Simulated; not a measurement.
# Relaxation around Lu on the In site in ZnIn₂S₄

Lu on the In site in ZnIn₂S₄, a crystal with space group Fd3̄m: charge state −1, in a supercell of 56 atoms whose total spin moment was set to 1 μB. The atoms were relaxed with PBEsol.

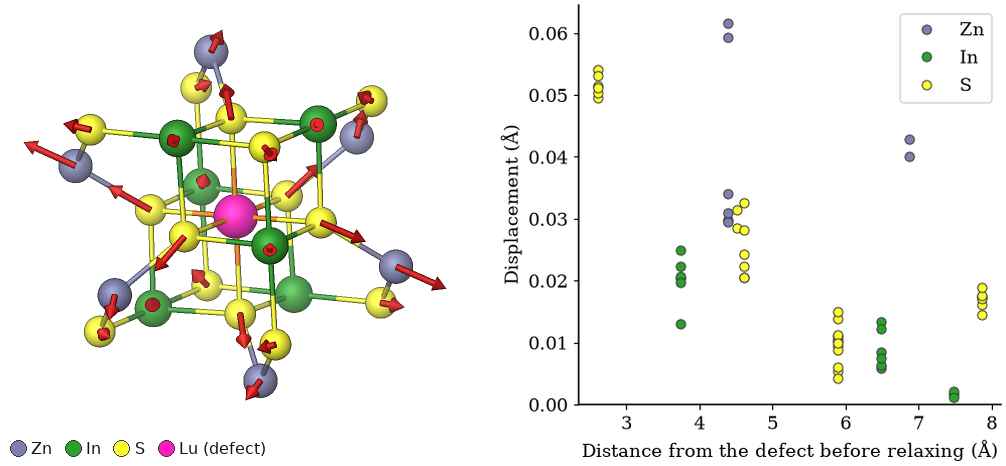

Left: the surroundings of the defect before relaxing, with arrows 24 times as long as the displacements. Right: how far each other atom moves.

The nearest neighbours of the Lu atom are six S. Their distance from it grows from 2.61 to 2.64 Å on average. The largest displacement of another atom is 0.06 Å; beyond 5.3 Å, half the shortest distance between a defect and its periodic image, no atom moves by more than 0.05 Å.

The run (relaxation of atoms, PBEsol, spin-polarised, LuZn8In15S32, 56 atoms, charge -1, k-mesh 1×1×1, cutoff 420 eV) took 5.3 min on 4 threads of Arm Neoverse V2, shared host.
